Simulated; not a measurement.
**Run report: ZrSi2, geometry relaxation (part 1 of 2)**

ZrSi2 (Cmcm, 6 atoms in the cell), computed with DFT LDA, scalar-relativistic, plane waves, PAW, no spin polarisation.

The structure derives from a Materials Project entry. Figures and captions count atoms from 1; the log counts them from 0 in places.

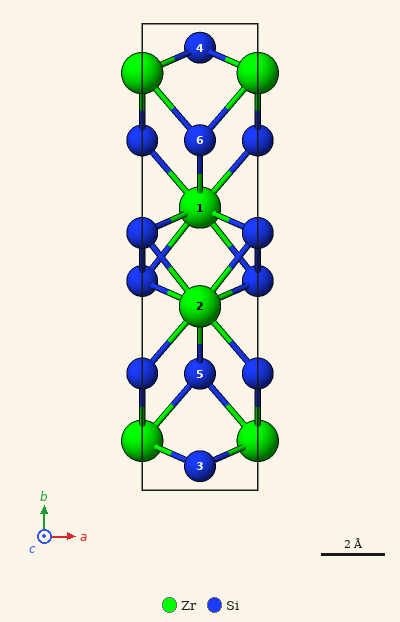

*The input geometry (ball-and-stick view of the cell 2 times as large as that of the calculation, set on its symmetry axes, along the c axis; atoms are numbered from 1 in the order of the input).*

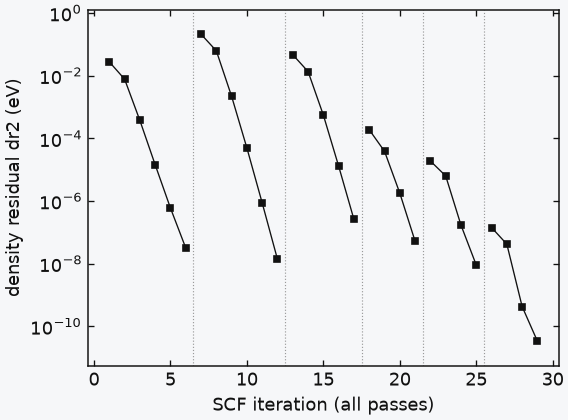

*Convergence of the self-consistent field: density residual dr2 against the SCF iteration. The dotted lines part the SCF passes of the relaxation: geometry steps, rejected trials and re-solves on a re-selected basis.*

The 6 passes take 4 to 6 iterations each, 29 in all.

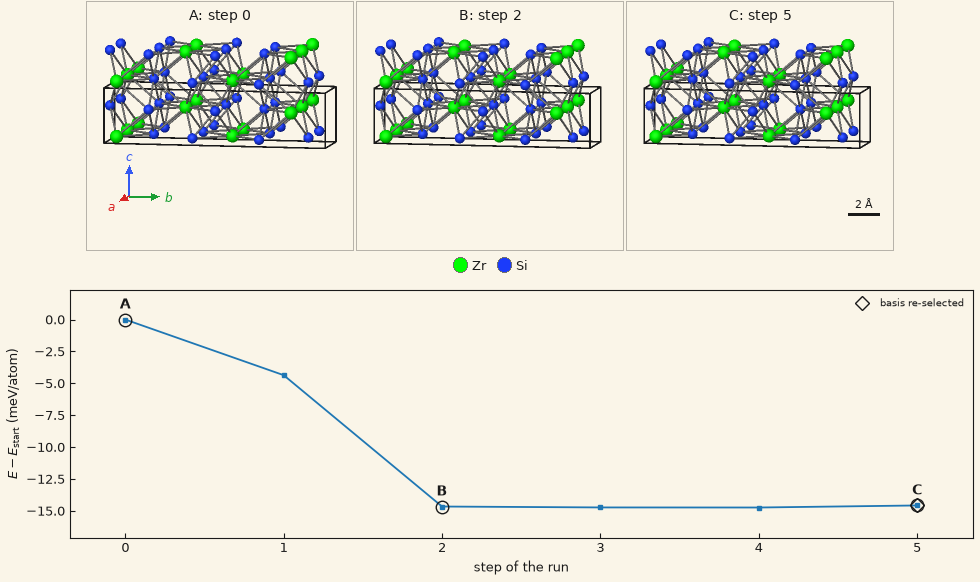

*Frames of the relaxation (ball-and-stick view of the cell 2 times as large as that of the calculation, set on its symmetry axes, repeated 2 × 1 × 2, seen slightly off an axis) above the curves, on which the letters mark them (the first geometry is step 0 here and step 1 in the log).*

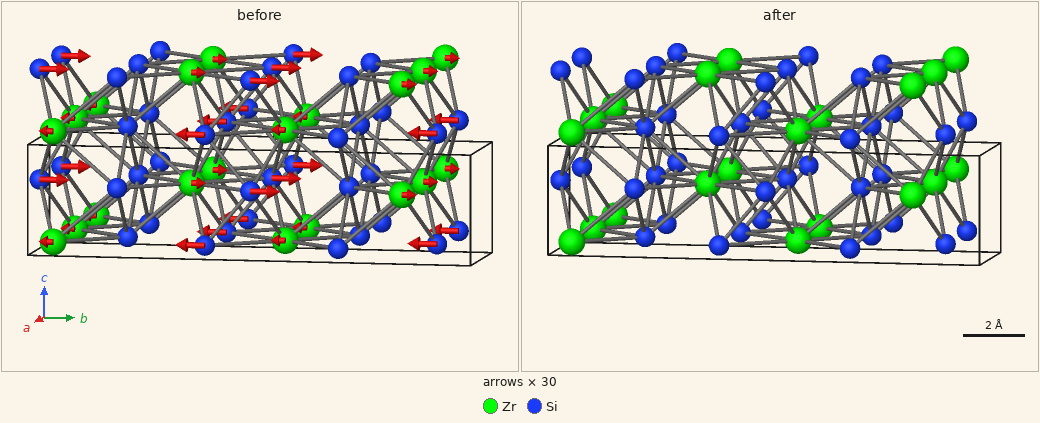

*Before (left) and after (right) the relaxation, at one scale (ball-and-stick view of the cell 2 times as large as that of the calculation, set on its symmetry axes, repeated 2 × 1 × 2, seen slightly off an axis). The red arrows give the displacements (without the part carried along by the change of the cell), magnified 30 times.*

The largest moves relative to the cell, 0.033 Å, are those of Si3 and Si4. Largest moves by element: Si 0.033 Å, Zr 0.017 Å. Cell: a 3.683 → 3.650 Å (−0.9 %), b 14.871 → 14.492 Å (−2.5 %), c 3.673 → 3.635 Å (−1.0 %). Volume −4.4 %. Distances before and after: Zr1–Si3 2.724 → 2.680 Å, Zr1–Si4 2.978 → 2.934 Å, Zr1–Si5 2.823 → 2.783 Å, Si5–Si6 2.601 → 2.576 Å. The space group stays Cmcm (No. 63). The energy falls by 14.7 meV per atom in 4 geometry steps. The largest force component goes from 0.16 to 0.0017 eV/Å. Pressure: −5.49 GPa at the start and −0.02 GPa at the end. A last SCF at the same geometry on a re-selected plane-wave basis shifts the energy by +0.2 meV per atom. (Atoms are counted from 1 in the order of the input.)

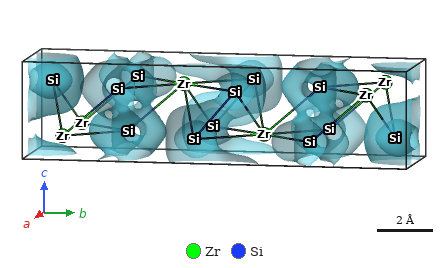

*Isosurface of the ELF at 0.6 (cyan), seen slightly off an axis. Core shells and regions of very low density are left out. Sticks mark near contacts. The outline is the cell set on symmetry axes.*

The ELF exceeds this value in channels that run through the cell in one direction and sheets that run through the cell in two directions, counted in one cell of 12 atoms. Zr–Si (2.68 Å): the ELF is about 0.35 at the midpoint (no shared pair; the contact is polar). Core electrons are frozen (PAW), so the fields are smoothed inside the atomic spheres.

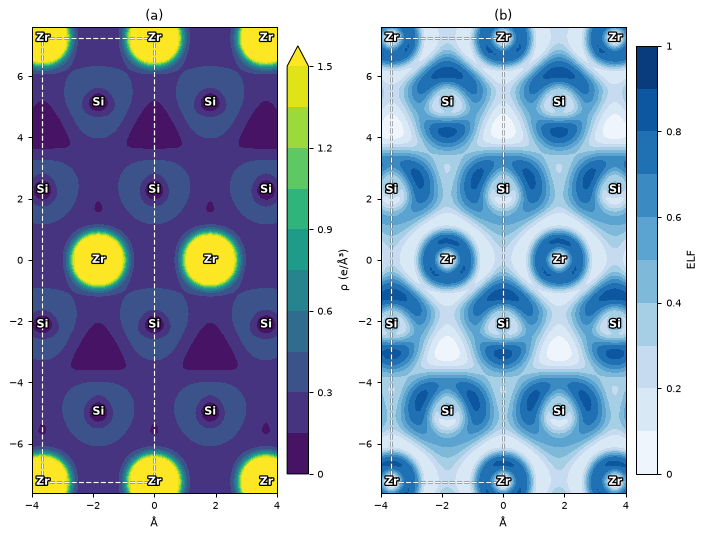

*(a) valence charge density (pseudo); (b) ELF on the (001) plane of the conventional cell.*

The section cuts through Zr and Si sites. Zr–Si (2.78 Å): ρ at the midpoint is about 0.29 e/Å³; the ELF is about 0.35 at the midpoint (no shared pair; the contact is polar). Zr–Si (2.93 Å): ρ is about 0.23 e/Å³ halfway; the ELF is about 0.25 at the midpoint; no shared pair; the contact is polar. Away from the nuclei the density in this plane falls to 0.07 e/Å³ at its lowest. The strong features right at Zr lie inside the PAW spheres (semicore, d or f shells) and say nothing about bonding.

The input that produced these results follows, with the program's output.

The input:
```yaml
crystal:
  lattice:
    - [1.84174211, -7.43556853, 0.0]
    - [1.84174211, 7.43556853, 0.0]
    - [0.0, 0.0, 3.67325121]
  atoms:
    - { symbol: Zr, position: [0.89408813, 0.10591187, 0.25] }
    - { symbol: Zr, position: [0.10591187, 0.89408813, 0.75] }
    - { symbol: Si, position: [0.44853858, 0.55146142, 0.75] }
    - { symbol: Si, position: [0.55146142, 0.44853858, 0.25] }
    - { symbol: Si, position: [0.25024902, 0.74975098, 0.25] }
    - { symbol: Si, position: [0.74975098, 0.25024902, 0.75] }
basis:
  ecutwfc: 420
kpoints:
  mp_grid: { grid: [10, 10, 10] }
hamiltonian:
  xc: lda
scf:
  occupations: { method: gaussian, width: 0.1 }
output:
  forces: true
  stress: true
  eigenvalues: true
  write_density: true
  write_potential: true
  elf: true
  volumetric_format: npy
relax:
  adjacent_minimum: "off"
  f_tol: 0.005
  max_steps: 80
  cell: { stress_tol: 0.05 }
```

Launch command:
```bash
dft run input.yaml --threads 4 --pin off --max-ram 8192MiB --backend cpu --events-out ev --progress --plain --runs-dir out
```

The program's output:
```
basis.fft_grid_basis auto: the FFT boxes are laid along the combinations [[1, 1, 0], [0, 1, 0], [0, 0, 1]] of the cell's own vectors, 3.683, 7.660 and 3.673 Å long. The dense box has 25×54×25 points. Along the cell's own vectors, as sized, it would have 54×54×25, 2.16 times as many. Of the 8 symmetry operations that the crystal satisfies within crystal.symmetry.tolerance (time reversal apart; of a slab, those that keep its plane) the dense box along the cell's own vectors carries 8, and the one as laid loses 4 of those. basis.fft_grid_basis: typed keeps the cell's own vectors: state it where this run's energies or levels are differenced outside the engine with another run's, or held beside a run that keeps those vectors. Those combinations have planes normal to reciprocal vector 3, as the cell's own vectors have. Each planar average written beside output.write_density, output.write_potential has a row for each plane of the box: 25. The volumetric files lie along those combinations, not along the cell's own vectors: a cube or XSF file states them, and fields.json those of NumPy files.
Engine: dft, aarch64-unknown-linux-gnu
Pseudopotentials: kind: paw
Pseudopotential: Zr, paw, valence charge 12, recommended cutoff 420 eV (normal), Zr.paw
Pseudopotential: Si, paw, valence charge 4, recommended cutoff 420 eV (normal), Si.paw
Functional definition: SPW92
  exchange = slater_x
  correlation = pw_c
Crystal: 6 atoms, lattice volume = 100.606 Å³
Basis set: ecut = 420 eV, 1975 PW (Γ), FFT grids on a1+a2, a2, a3
Bands: 26, of which v1, the nominal top of the filled ones, is band 20 counted from 1 (19 counted from 0)
Symmetry: 8 space group operations
Space group: Cmcm (ITA 63), of the structure as read, at distance tolerance 4.7e-5 Å
k-points: 186 of 1000
Non-local potential: Zr, projectors of the file, l = 0: 3, l = 1: 2, l = 2: 2, l = 3: 2
Non-local potential: Si, projectors of the file, l = 0: 2, l = 1: 2, l = 2: 2
PAW form: soft (Blöchl's): semilocal exchange-correlation on the pseudo side does not see the compensation charge
PAW frozen core: Zr, regenerated for the run's functional, and the local potential with it (the file was generated under x = pbe(κ = 0.804, μ = 0.2195149727645171), c = pbe(β = 0.06672455060314922))
PAW frozen core: Si, regenerated for the run's functional, and the local potential with it (the file was generated under x = pbe(κ = 0.804, μ = 0.2195149727645171), c = pbe(β = 0.06672455060314922))
PAW one-centre angular grid: Zr, 590 points (default); XC on 64 Gauss nodes
PAW one-centre angular grid: Si, 110 points (default); XC on 64 Gauss nodes
Initial density: superposition of atomic densities (neutral atoms: chi_scale 0, normalization atom), corrected by the library's trained network
Initial wavefunctions: pseudopotential atomic-orbital guess
Functional: x = slater, c = lda
SCF iter   1: F=—  HF=-10594.006844 eV  |F-HF|=—  |Δ(HF+E_count)|=         —  Δρ=5.51e-3  dr2=2.79e-2  ethr=1.77e-3  ⟨swp⟩=6.0  Hψ=24298  notcnv=0
preconditioner: auto → Kerker (q_TF=auto, 2.340 Å⁻¹)  [metal: Δε(μ)=0.005 eV  Ē_g=6.559 eV  σ=0.100 eV  W_gap=0.03  n_scr=18 (ndim 8)  ℏωp=18.1 eV  f_vac=0.000  D(μ)=1.39/eV (n_scr^D=2)]
SCF iter   2: F=—  HF=-10594.002209 eV  |F-HF|=—  |Δ(HF+E_count)|=   4.64e-3  Δρ=2.97e-3  dr2=7.84e-3  ethr=6.98e-5  ⟨swp⟩=1.1  Hψ=6444  notcnv=0  defer=2
SCF iter   3: F=—  HF=-10594.000584 eV  |F-HF|=—  |Δ(HF+E_count)|=   1.63e-3  Δρ=4.96e-4  dr2=3.76e-4  ethr=1.96e-5  ⟨swp⟩=2.6  Hψ=7131  notcnv=0  defer=2
SCF iter   4: F=—  HF=-10594.000480 eV  |F-HF|=—  |Δ(HF+E_count)|=   1.04e-4  Δρ=9.82e-5  dr2=1.45e-5  ethr=9.41e-7  ⟨swp⟩=2.2  Hψ=6382  notcnv=0  defer=2
SCF iter   5: F=—  HF=-10594.000475 eV  |F-HF|=—  |Δ(HF+E_count)|=   4.51e-6  Δρ=1.96e-5  dr2=6.01e-7  ethr=3.63e-8  ⟨swp⟩=2.2  Hψ=7864  notcnv=0  defer=2
SCF iter   6: F=-10594.000475 eV  HF=-10594.000475 eV  |F-HF|=2.21e-8  |Δ(HF+E_count)|=   8.23e-8  Δρ=4.04e-6  dr2=3.20e-8  ethr=2.50e-10  ⟨swp⟩=12.5  Hψ=33744  notcnv=0
SCF 1 converged in 6 iterations: F = -10594.000475 eV  dr2 = 3.20e-8
  greatest PAW one-centre occupation: 0.997 electrons in one spin orbital (limit 2), on the Zr atom at site 1 (counted from 0), in its partial waves of l = 0
relax step   1: F+E_penalty+E_count = -10594.00047500 eV  Δ(F+E_penalty+E_count) = +0.000e0 eV  max|allowed force component| = 1.630e-1 eV/Å  Δτ_max = 0.0000 Å  P = -5.490 GPa  Ω = 100.606 Å³  (6 SCF iters, dr2 threshold 1.00e-7 eV, accepted)
Crystal: 6 atoms, lattice volume = 92.594 Å³
Basis set: ecut = 420 eV, 1773 PW (Γ), FFT grids on a1+a2, a2, a3
Initial density: handed on by an earlier stage of this run
Initial wavefunctions: those handed on with the density
iter 1 solved again at ethr=5.33e-4 eV; its pass at ethr=3.10e-3 eV (dr2=2.13e-1 eV) is discarded
SCF iter   1: F=—  HF=-10594.065664 eV  |F-HF|=—  |Δ(HF+E_count)|=         —  Δρ=6.84e-3  dr2=2.13e-1  ethr=5.33e-4  ⟨swp⟩=1.0  Hψ=27030  notcnv=0
preconditioner: auto → Kerker (q_TF=auto, 2.372 Å⁻¹)  [metal: Δε(μ)=0.025 eV  Ē_g=6.891 eV  σ=0.100 eV  W_gap=0.14  n_scr=18 (ndim 8)  ℏωp=18.9 eV  f_vac=0.000  D(μ)=1.11/eV (n_scr^D=2)]
SCF iter   2: F=—  HF=-10594.038307 eV  |F-HF|=—  |Δ(HF+E_count)|=   2.74e-2  Δρ=3.47e-3  dr2=6.28e-2  ethr=5.32e-4  ⟨swp⟩=1.1  Hψ=4850  notcnv=0
SCF iter   3: F=—  HF=-10594.027042 eV  |F-HF|=—  |Δ(HF+E_count)|=   1.13e-2  Δρ=7.57e-4  dr2=2.21e-3  ethr=1.57e-4  ⟨swp⟩=2.0  Hψ=5662  notcnv=0
SCF iter   4: F=—  HF=-10594.026643 eV  |F-HF|=—  |Δ(HF+E_count)|=   3.99e-4  Δρ=2.07e-4  dr2=4.95e-5  ethr=5.53e-6  ⟨swp⟩=2.0  Hψ=6417  notcnv=0
SCF iter   5: F=—  HF=-10594.026634 eV  |F-HF|=—  |Δ(HF+E_count)|=   9.45e-6  Δρ=3.11e-5  dr2=8.74e-7  ethr=1.24e-7  ⟨swp⟩=2.3  Hψ=6799  notcnv=0
SCF iter   6: F=-10594.026633 eV  HF=-10594.026633 eV  |F-HF|=6.57e-9  |Δ(HF+E_count)|=   1.93e-7  Δρ=4.04e-6  dr2=1.39e-8  ethr=1.50e-9  ⟨swp⟩=10.9  Hψ=35641  notcnv=0
SCF 2 converged in 6 iterations: F = -10594.026633 eV  dr2 = 1.39e-8
relax step   2: F+E_penalty+E_count = -10594.02663334 eV  Δ(F+E_penalty+E_count) = -2.616e-2 eV  max|allowed force component| = 1.036e-1 eV/Å  Δτ_max = 0.0490 Å  P = +5.436 GPa  Ω = 92.594 Å³  energy of the carried Pulay correction = +2.209e-3 eV  (6 SCF iters, dr2 threshold 6.00e-7 eV, accepted)
Crystal: 6 atoms, lattice volume = 96.371 Å³
Basis set: ecut = 420 eV, 1883 PW (Γ), FFT grids on a1+a2, a2, a3
iter 1 solved again at ethr=1.21e-4 eV; its pass at ethr=3.10e-3 eV (dr2=4.83e-2 eV) is discarded
```

Cost: the LDA cell relaxation behind this (6 atoms in its input) took 38 s (wall time) on 4 threads of Arm Neoverse V2, with a peak memory of 0.69 GiB. The host was shared with other jobs. The program was a development build.
